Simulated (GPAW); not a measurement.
# How CsBr refracts light

CsBr (space group Pm3̄m, No. 221); a = 4.286 Å. GPAW computed the response with LDA, in the random-phase approximation with local fields, on a mesh of 12 × 12 × 12 k-points, with Lorentzian lines of 0.20 eV full width, widened afterwards by a Gaussian of 0.37 eV to dampen the ripples of the k-mesh. The curves follow from the dielectric function.

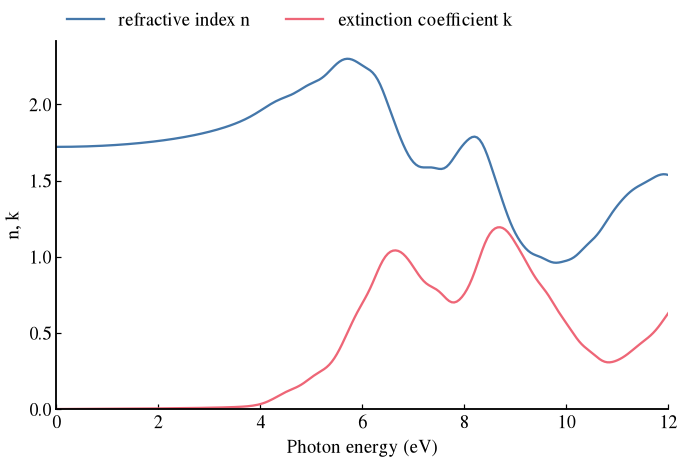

Far below the gap n is 1.72, and at 3 eV it has grown to 1.82. The smallest vertical gap on the mesh is 4.14 eV. n is largest at 5.7 eV, with 2.30. k, which sets how fast the wave dies away, is largest at 8.7 eV (1.19).

Weak waves in the curves can still stem from the k-mesh. Excitons, which would raise the index near the gap, are left out. LDA as a rule gives too small a gap, and with it too large a refractive index.

Wall times in the study that this comes from, which may hold more runs than are used here (GPAW, LDA, CsBr, 2 atoms, cutoff 450 eV), all on 1 thread of Arm Neoverse V1, shared host:

| run | k-mesh | local-field cutoff | wall time |
| --- | --- | --- | --- |
| SCF | 5×5×5 | – | 3.5 s |
| states at fixed density | 12×12×12 | – | 2.8 min |
| dielectric function | 12×12×12 | 120 eV | 63 s |

Each time is that of one step. Some steps read the files of earlier runs, which need not all be listed here.
